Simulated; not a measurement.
## Geometry relaxation, with input and output: Al6BAs8 (part 1 of 3)

- system: Al6BAs8 (defect cell, 15 atoms in the cell)
- method: DFT PBEsol, scalar-relativistic, plane waves, PAW, spin-polarised

The structure derives from a Materials Project entry. It belongs to a series of runs on one base structure; here: B on a Al site beside a Al vacancy, charge +0, atoms relaxed.

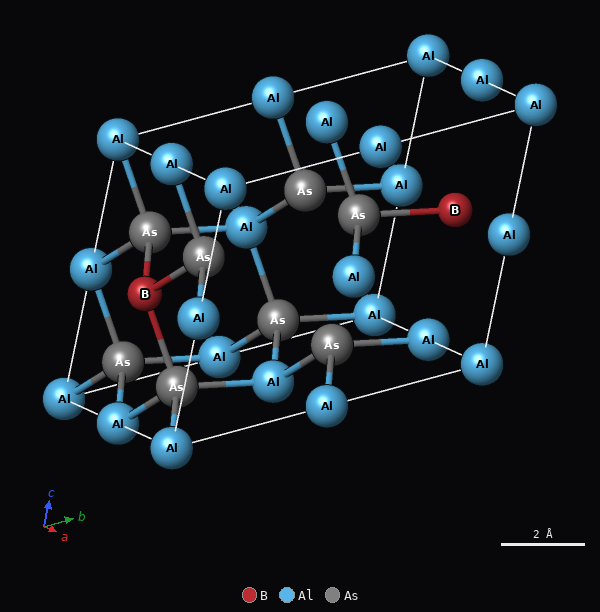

**Figure 1.** The starting structure (ball-and-stick view of the cell of the calculation, seen slightly off an axis).

### The input
```yaml
crystal:
  lattice:
    - [0.0, 5.675801601, -5.675801601]
    - [5.675801601, 5.675801601, 0.0]
    - [5.675801601, 0.0, -5.675801601]
  atoms:
    - { symbol: B, position: [0.5, 0.0, 0.5], spin: 1.0 }
    - { symbol: Al, position: [0.0, 0.0, 0.5] }
    - { symbol: Al, position: [0.0, 0.5, 0.5] }
    - { symbol: Al, position: [0.5, 0.0, 0.0] }
    - { symbol: Al, position: [0.5, 0.5, 0.0] }
    - { symbol: Al, position: [0.0, 0.0, 0.0] }
    - { symbol: Al, position: [0.0, 0.5, 0.0] }
    - { symbol: As, position: [0.125, 0.125, 0.125] }
    - { symbol: As, position: [0.125, 0.625, 0.125] }
    - { symbol: As, position: [0.625, 0.125, 0.125] }
    - { symbol: As, position: [0.625, 0.625, 0.125] }
    - { symbol: As, position: [0.125, 0.125, 0.625] }
    - { symbol: As, position: [0.125, 0.625, 0.625] }
    - { symbol: As, position: [0.625, 0.125, 0.625] }
    - { symbol: As, position: [0.625, 0.625, 0.625] }
basis:
  ecutwfc: 420
  xc_grid: 2
kpoints:
  mp_grid: { grid: [2, 2, 2], shift: [0.0, 0.0, 0.0] }
hamiltonian:
  xc: pbesol
scf:
  occupations: { method: gaussian, width: 0.02 }
output:
  forces: true
  stress: false
  eigenvalues: true
  populations: true
  write_density: true
  write_potential: true
  elf: true
  volumetric_format: npy
magnetization:
  spin_polarized: true
relax:
  adjacent_minimum: "off"
  f_tol: 0.02
  max_steps: 60
```

Launched with:
```bash
dft run input.yaml --threads 4 --pin off --max-ram 10240MiB --backend cpu --events-out ev --progress --plain --runs-dir out
```

### Output
```
Engine: dft, x86_64-unknown-linux-gnu
Pseudopotentials: kind: paw
Pseudopotential: B, paw, valence charge 3, recommended cutoff 420 eV (normal), B.paw
Pseudopotential: Al, paw, valence charge 3, recommended cutoff 420 eV (normal), Al.paw
Pseudopotential: As, paw, valence charge 15, recommended cutoff 420 eV (normal), As.paw
Functional definition: PBEsol
  exchange = pbesol_x
  correlation = pbesol_c
Crystal: 15 atoms, lattice volume = 365.689 Å³
Basis set: ecut = 420 eV, 7119 PW (Γ), exchange–correlation on 108×108×108 points (8 copies of the dense FFT grid, shifted against one another)
Bands: 86, of which v1, the nominal top of the filled ones, is band 71 counted from 1 (70 counted from 0)
Symmetry: 4 space group operations
Space group: Imm2 (ITA 44), of the structure as read, at distance tolerance 7.2e-5 Å
Magnetic group: BNS 44.229 (UNI 327), of the structure as read, at distance tolerance 7.2e-5 Å
k-points: 5 of 8
Non-local potential: B, projectors of the file, l = 0: 2, l = 1: 2, l = 2: 1
Non-local potential: Al, projectors of the file, l = 0: 2, l = 1: 2, l = 2: 1
Non-local potential: As, projectors of the file, l = 0: 2, l = 1: 2, l = 2: 3, l = 3: 1
PAW form: soft (Blöchl's): semilocal exchange-correlation on the pseudo side does not see the compensation charge
PAW frozen core: B, regenerated for the run's functional, and the local potential with it (the file was generated under x = pbe(κ = 0.804, μ = 0.2195149727645171), c = pbe(β = 0.06672455060314922))
PAW frozen core: Al, regenerated for the run's functional, and the local potential with it (the file was generated under x = pbe(κ = 0.804, μ = 0.2195149727645171), c = pbe(β = 0.06672455060314922))
PAW frozen core: As, regenerated for the run's functional, and the local potential with it (the file was generated under x = pbe(κ = 0.804, μ = 0.2195149727645171), c = pbe(β = 0.06672455060314922))
PAW one-centre angular grid: B, 110 points (default); XC on 64 Gauss nodes
PAW one-centre angular grid: Al, 110 points (default); XC on 64 Gauss nodes
PAW one-centre angular grid: As, 590 points (default); XC on 64 Gauss nodes
Initial density: superposition of atomic densities (chi_scale 0.1, normalization cell)
Starting moments: Σ|m| = 1 μB on 1 of 15 sites
Initial wavefunctions: pseudopotential atomic-orbital guess
Functional: x = pbesol(κ = 0.804, μ = 0.12345679012345678), c = pbesol(β = 0.046)
SCF iter   1: F=—  HF=-41804.790788 eV  |F-HF|=—  |Δ(HF+E_count)|=         —  Δρ=1.81e-2 (↑1.81e-2 ↓1.78e-2)  dr2=5.34e0  dr2_m=8.51e-2  M=0.250 μB ∫|m|=0.564 μB  β_m=0.30  ethr=3.10e-3  ⟨swp⟩=6.4  Hψ=3339  notcnv=0  defer=11
preconditioner: auto → Kerker (q_TF=auto, 2.328 Å⁻¹)  [metal: Δε(μ)=0.031 eV  Ē_g=8.173 eV  σ=0.020 eV  W_gap=0.49  n_scr=64 (ndim 8)  ℏωp=15.2 eV  f_vac=0.000  D(μ)=8.85/eV (n_scr^D=58)]
spin=Collinear: Kerker preconditioning applied to the charge; magnetization (m = ρ↑ − ρ↓) channel mixes plain (no charge-response kernel on spin).
SCF iter   2: F=—  HF=-41804.315532 eV  |F-HF|=—  |Δ(HF+E_count)|=   4.75e-1  Δρ=1.40e-2 (↑1.40e-2 ↓1.39e-2)  dr2=3.23e0  dr2_m=5.23e-2  M=0.239 μB ∫|m|=0.502 μB  β_m=0.30  ethr=3.10e-3  ⟨swp⟩=1.0  Hψ=990  notcnv=0  defer=20
preconditioner: auto → Resta (q_TF=auto, 2.328 Å⁻¹)  ε∞=4.5  [insulator: Δε(μ)=0.032 eV  Ē_g=8.116 eV  σ=0.020 eV  W_gap=0.58  n_scr=64 (ndim 8)  ℏωp=15.2 eV  f_vac=0.000  D(μ)=10.68/eV (n_scr^D=64)  ε∞_Penn≈4.5]
spin=Collinear: Resta preconditioning applied to the charge; magnetization (m = ρ↑ − ρ↓) channel mixes plain (no charge-response kernel on spin).
SCF iter   3: F=—  HF=-41803.458586 eV  |F-HF|=—  |Δ(HF+E_count)|=   8.57e-1  Δρ=4.22e-3 (↑3.70e-3 ↓4.22e-3)  dr2=1.06e-1  dr2_m=3.07e-2  M=0.218 μB ∫|m|=0.453 μB  β_m=0.30  ethr=2.29e-3  ⟨swp⟩=2.5  Hψ=1169  notcnv=0  defer=25
SCF iter   4: F=—  HF=-41803.483722 eV  |F-HF|=—  |Δ(HF+E_count)|=   2.51e-2  Δρ=3.04e-3 (↑2.86e-3 ↓3.04e-3)  dr2=4.34e-2  dr2_m=1.95e-2  M=0.224 μB ∫|m|=0.417 μB  β_m=0.30  ethr=7.53e-5  ⟨swp⟩=2.6  Hψ=1483  notcnv=0  defer=84
SCF iter   5: F=—  HF=-41803.515653 eV  |F-HF|=—  |Δ(HF+E_count)|=   3.19e-2  Δρ=2.11e-3 (↑2.11e-3 ↓1.99e-3)  dr2=8.34e-3  dr2_m=1.26e-2  M=0.234 μB ∫|m|=0.392 μB  β_m=0.30  ethr=3.08e-5  ⟨swp⟩=2.5  Hψ=1272  notcnv=0  defer=84
SCF iter   6: F=—  HF=-41803.528911 eV  |F-HF|=—  |Δ(HF+E_count)|=   1.33e-2  Δρ=1.60e-3 (↑1.60e-3 ↓1.58e-3)  dr2=8.95e-4  dr2_m=8.15e-3  M=0.245 μB ∫|m|=0.375 μB  β_m=0.30  ethr=5.91e-6  ⟨swp⟩=2.4  Hψ=1254  notcnv=0  defer=84
SCF iter   7: F=—  HF=-41803.536003 eV  |F-HF|=—  |Δ(HF+E_count)|=   7.09e-3  Δρ=1.29e-3 (↑1.25e-3 ↓1.29e-3)  dr2=2.69e-4  dr2_m=5.31e-3  M=0.248 μB ∫|m|=0.358 μB  β_m=0.30  ethr=6.35e-7  ⟨swp⟩=2.1  Hψ=1100  notcnv=0  defer=84
SCF iter   8: F=—  HF=-41803.540582 eV  |F-HF|=—  |Δ(HF+E_count)|=   4.58e-3  Δρ=1.02e-3 (↑1.02e-3 ↓1.02e-3)  dr2=2.15e-5  dr2_m=3.48e-3  M=0.249 μB ∫|m|=0.343 μB  β_m=0.30  ethr=1.91e-7  ⟨swp⟩=2.9  Hψ=1588  notcnv=0  defer=84
Mixer restart at iter 8: flushing history
spin-set hold released at iteration 8 (site moments contracting): the magnetisation degrees of freedom join the quasi-Newton model from the next iteration; the mixer history was flushed
SCF iter   9: F=—  HF=-41803.543448 eV  |F-HF|=—  |Δ(HF+E_count)|=   2.87e-3  Δρ=8.30e-4 (↑8.25e-4 ↓8.30e-4)  dr2=1.21e-5  dr2_m=2.29e-3  M=0.250 μB ∫|m|=0.330 μB  β_m=0.51  ethr=1.53e-8  ⟨swp⟩=3.0  Hψ=1655  notcnv=0  defer=84
SCF iter  10: F=—  HF=-41803.548699 eV  |F-HF|=—  |Δ(HF+E_count)|=   5.25e-3  Δρ=2.06e-4 (↑2.05e-4 ↓2.06e-4)  dr2=6.81e-6  dr2_m=1.41e-4  M=0.250 μB ∫|m|=0.288 μB  β_m=0.68  ethr=8.60e-9  ⟨swp⟩=4.5  Hψ=2098  notcnv=0  defer=84
SCF iter  11: F=—  HF=-41803.549046 eV  |F-HF|=—  |Δ(HF+E_count)|=   3.48e-4  Δρ=3.61e-5 (↑3.61e-5 ↓3.25e-5)  dr2=1.83e-6  dr2_m=3.78e-6  M=0.250 μB ∫|m|=0.280 μB  β_m=0.73  ethr=4.83e-9  ⟨swp⟩=19.3  Hψ=9369  notcnv=0
SCF iter  12: F=—  HF=-41803.549054 eV  |F-HF|=—  |Δ(HF+E_count)|=   7.52e-6  Δρ=1.20e-5 (↑8.92e-6 ↓1.20e-5)  dr2=5.13e-7  dr2_m=3.43e-7  M=0.250 μB ∫|m|=0.280 μB  β_m=0.77  ethr=1.30e-9  ⟨swp⟩=10.7  Hψ=6869  notcnv=0
SCF iter  13: F=-41803.549055 eV  HF=-41803.549055 eV  |F-HF|=9.79e-9  |Δ(HF+E_count)|=   6.57e-7  Δρ=2.38e-6 (↑2.38e-6 ↓1.86e-6)  dr2=2.90e-8  dr2_m=1.29e-8  M=0.250 μB ∫|m|=0.280 μB  ethr=3.64e-10  ⟨swp⟩=8.7  Hψ=5492  notcnv=0
SCF 1 converged in 13 iterations: F = -41803.549055 eV  dr2 = 2.90e-8
  greatest PAW one-centre occupation: 0.999 electrons in one spin orbital (limit 2), on the As atom at site 13 (counted from 0), in its partial waves of l = 2
relax step   1: F+E_penalty+E_count = -41803.54905466 eV  Δ(F+E_penalty+E_count) = +0.000e0 eV  max|allowed force component| = 1.203e0 eV/Å  Δτ_max = 0.0000 Å  (13 SCF iters, dr2 threshold 1.00e-5 eV, accepted)
Initial density: handed on by an earlier stage of this run
Starting moments: Σ|m| = 1 μB on 1 of 15 sites; this step starts from the density that it was given
Initial wavefunctions: those handed on with the density
iter 1 solved again at ethr=3.91e-4 eV; its pass at ethr=3.10e-3 eV (dr2=5.52e-1 eV) is discarded
SCF iter   1: F=—  HF=-41804.582069 eV  |F-HF|=—  |Δ(HF+E_count)|=         —  Δρ=4.19e-3 (↑4.09e-3 ↓4.19e-3)  dr2=5.58e-1  dr2_m=7.43e-4  M=0.250 μB ∫|m|=0.267 μB  β_m=0.30  ethr=3.91e-4  ⟨swp⟩=2.0  Hψ=2933  notcnv=0  defer=78
preconditioner: auto → Resta (q_TF=auto, 2.328 Å⁻¹)  ε∞=4.6  [insulator: Δε(μ)=0.043 eV  Ē_g=7.996 eV  σ=0.020 eV  W_gap=0.87  n_scr=64 (ndim 8)  ℏωp=15.2 eV  f_vac=0.013  D(μ)=4.86/eV (n_scr^D=14)  ε∞_Penn≈4.6]
spin=Collinear: Resta preconditioning applied to the charge; magnetization (m = ρ↑ − ρ↓) channel mixes plain (no charge-response kernel on spin).
SCF iter   2: F=—  HF=-41804.500017 eV  |F-HF|=—  |Δ(HF+E_count)|=   8.21e-2  Δρ=2.47e-3 (↑2.39e-3 ↓2.47e-3)  dr2=1.56e-1  dr2_m=4.53e-4  M=0.250 μB ∫|m|=0.268 μB  β_m=0.46  ethr=3.91e-4  ⟨swp⟩=3.0  Hψ=1101  notcnv=0  defer=78
SCF iter   3: F=—  HF=-41804.469746 eV  |F-HF|=—  |Δ(HF+E_count)|=   3.03e-2  Δρ=7.76e-4 (↑7.46e-4 ↓7.76e-4)  dr2=1.14e-2  dr2_m=9.98e-5  M=0.250 μB ∫|m|=0.271 μB  β_m=0.71  ethr=1.10e-4  ⟨swp⟩=3.0  Hψ=1138  notcnv=0  defer=80
SCF iter   4: F=—  HF=-41804.467453 eV  |F-HF|=—  |Δ(HF+E_count)|=   2.29e-3  Δρ=1.45e-4 (↑1.45e-4 ↓1.22e-4)  dr2=4.69e-4  dr2_m=4.02e-6  M=0.250 μB ∫|m|=0.273 μB  β_m=0.67  ethr=8.12e-6  ⟨swp⟩=2.0  Hψ=1193  notcnv=0  defer=80
SCF iter   5: F=—  HF=-41804.467322 eV  |F-HF|=—  |Δ(HF+E_count)|=   1.31e-4  Δρ=6.18e-5 (↑6.07e-5 ↓6.18e-5)  dr2=9.83e-5  dr2_m=4.12e-7  M=0.250 μB ∫|m|=0.274 μB  β_m=0.71  ethr=3.33e-7  ⟨swp⟩=2.0  Hψ=1485  notcnv=0  defer=80
iter 6 did not close the SCF: its close was put off for a magnetic moment that had not settled (scf_convergence_deferred on its scf_iter line)
SCF iter   6: F=-41804.467328 eV  HF=-41804.467325 eV  |F-HF|=2.92e-6  |Δ(HF+E_count)|=   3.59e-6  Δρ=2.81e-5 (↑2.81e-5 ↓2.42e-5)  dr2=1.48e-5  dr2_m=1.43e-7  M=0.250 μB ∫|m|=0.274 μB  β_m=0.84  ethr=6.41e-8  ⟨swp⟩=16.8  Hψ=8029  notcnv=0
SCF iter   7: F=-41804.467330 eV  HF=-41804.467331 eV  |F-HF|=1.22e-6  |Δ(HF+E_count)|=   5.80e-6  Δρ=7.92e-6 (↑7.18e-6 ↓7.92e-6)  dr2=1.88e-6  dr2_m=4.36e-9  M=0.250 μB ∫|m|=0.274 μB  ethr=1.05e-8  ⟨swp⟩=8.9  Hψ=5760  notcnv=0
SCF 2 converged in 7 iterations: F = -41804.467330 eV  dr2 = 1.88e-6
[... from here on the iterations of each SCF are left out, up to the last one ...]
relax step   2: F+E_penalty+E_count = -41804.46732976 eV  Δ(F+E_penalty+E_count) = -9.183e-1 eV  max|allowed force component| = 5.586e-1 eV/Å  Δτ_max = 0.1948 Å  (7 SCF iters, dr2 threshold 9.04e-5 eV, accepted)
preconditioner: auto → Kerker (q_TF=auto, 2.328 Å⁻¹)  [metal: Δε(μ)=0.016 eV  Ē_g=8.018 eV  σ=0.020 eV  W_gap=0.42  n_scr=64 (ndim 8)  ℏωp=15.2 eV  f_vac=0.022  D(μ)=8.91/eV (n_scr^D=58)]
spin=Collinear: Kerker preconditioning applied to the charge; magnetization (m = ρ↑ − ρ↓) channel mixes plain (no charge-response kernel on spin).
preconditioner: auto → Resta (q_TF=auto, 2.328 Å⁻¹)  ε∞=4.6  [insulator: Δε(μ)=0.048 eV  Ē_g=8.015 eV  σ=0.020 eV  W_gap=0.90  n_scr=64 (ndim 8)  ℏωp=15.2 eV  f_vac=0.022  D(μ)=3.05/eV (n_scr^D=14)  ε∞_Penn≈4.6]
spin=Collinear: Resta preconditioning applied to the charge; magnetization (m = ρ↑ − ρ↓) channel mixes plain (no charge-response kernel on spin).
SCF 3 converged in 10 iterations: F = -41804.678689 eV  dr2 = 1.02e-7
relax step   3: F+E_penalty+E_count = -41804.67868901 eV  Δ(F+E_penalty+E_count) = -2.114e-1 eV  max|allowed force component| = 3.744e-1 eV/Å  Δτ_max = 0.1945 Å  (10 SCF iters, dr2 threshold 1.95e-5 eV, accepted)
preconditioner: auto → Resta (q_TF=auto, 2.328 Å⁻¹)  ε∞=4.6  [insulator: Δε(μ)=0.092 eV  Ē_g=8.045 eV  σ=0.020 eV  W_gap=1.00  n_scr=64 (ndim 8)  ℏωp=15.2 eV  f_vac=0.029  D(μ)=0.05/eV (n_scr^D=0)  ε∞_Penn≈4.6]
spin=Collinear: Resta preconditioning applied to the charge; magnetization (m = ρ↑ − ρ↓) channel mixes plain (no charge-response kernel on spin).
WARN: the starting moments were not kept: the SCF closed with an absolute magnetisation of 1.6e-4 μB, where they sum to 1 μB in size (1 site). That is at most 0.1 of that sum. Measured as dr2_m measures the in/out step, that magnetisation stands 7.8e-10 eV from none, at or under the dr2_threshold of 3.0e-5 eV: it is no larger than a step whose dr2_m would equal this threshold. The system may hold no moment; this SCF shows only that its start led to no more than that. This SCF took its magnetisation from the state that an earlier stage of the run handed on, and the starting moments (crystal.atoms[].spin, magnetization.per_species, magnetization.initial_magnetization, or on a non-collinear deck that types none of these the spinor_matrix: blocks that start its atoms; where the total moment is fixed, keep their sum and leave initial_magnetization as it is) reach it only through that state. Under a hybrid functional, moments that its semilocal warm-up loses can be held through it (magnetization.spin_locking: {lock_spins: true, release_at_the_exchange_loop: true}, refused in a deck that types no crystal.atoms[].spin or magnetization.per_species, and beside md: or magnetic_configurations:, beside output.atomic_orbital_hamiltonian at one k-point under exchange of full range, and beside output.current_voltage). To try another start, change the starting moments or, where the run itself opened from a saved state (the deck's checkpoint.read, a session's seed or a resume), run it without that state.
SCF 4 converged in 7 iterations: F = -41805.053373 eV  dr2 = 6.24e-7
relax step   4: F+E_penalty+E_count = -41805.05337304 eV  Δ(F+E_penalty+E_count) = -3.747e-1 eV  max|allowed force component| = 5.197e-1 eV/Å  Δτ_max = 0.1941 Å  (7 SCF iters, dr2 threshold 3.02e-5 eV, accepted)
preconditioner: auto → Resta (q_TF=auto, 2.328 Å⁻¹)  ε∞=4.6  [insulator: Δε(μ)=0.225 eV  Ē_g=8.046 eV  σ=0.020 eV  W_gap=1.00  n_scr=64 (ndim 8)  ℏωp=15.2 eV  f_vac=0.031  D(μ)=0.00/eV (n_scr^D=0)  ε∞_Penn≈4.6]
spin=Collinear: Resta preconditioning applied to the charge; magnetization (m = ρ↑ − ρ↓) channel mixes plain (no charge-response kernel on spin).
the starting moments were not kept: the SCF closed with an absolute magnetisation of 1.5e-4 μB, where they sum to 1 μB in size (1 site). That is at most 0.1 of that sum. Measured as dr2_m measures the in/out step, that magnetisation stands 1.4e-9 eV from none, at or under the dr2_threshold of 1.0e-4 eV: it is no larger than a step whose dr2_m would equal this threshold.
SCF 5 converged in 5 iterations: F = -41805.176756 eV  dr2 = 6.90e-6
relax step   5: F+E_penalty+E_count = -41805.17675591 eV  Δ(F+E_penalty+E_count) = -1.234e-1 eV  max|allowed force component| = 7.515e-1 eV/Å  Δτ_max = 0.0797 Å  (5 SCF iters, dr2 threshold 1.00e-4 eV, accepted)
preconditioner: auto → Resta (q_TF=auto, 2.328 Å⁻¹)  ε∞=4.5  [insulator: Δε(μ)=0.379 eV  Ē_g=8.112 eV  σ=0.020 eV  W_gap=1.00  n_scr=64 (ndim 8)  ℏωp=15.2 eV  f_vac=0.038  D(μ)=0.00/eV (n_scr^D=0)  ε∞_Penn≈4.5]
spin=Collinear: Resta preconditioning applied to the charge; magnetization (m = ρ↑ − ρ↓) channel mixes plain (no charge-response kernel on spin).
the starting moments were not kept: the SCF closed with an absolute magnetisation of 2.8e-4 μB, where they sum to 1 μB in size (1 site). That is at most 0.1 of that sum. Measured as dr2_m measures the in/out step, that magnetisation stands 5.7e-9 eV from none, at or under the dr2_threshold of 1.0e-4 eV: it is no larger than a step whose dr2_m would equal this threshold.
SCF 6 converged in 6 iterations: F = -41805.508523 eV  dr2 = 2.29e-6
```

Cost: the PBEsol relaxation behind this (15 atoms in its input) needed 2.5 min of wall time on 4 threads of Intel Xeon at 2.5 GHz (Skylake/Cascade Lake), with a peak memory of 1.2 GiB. The host was shared with other jobs. The program was a development build.
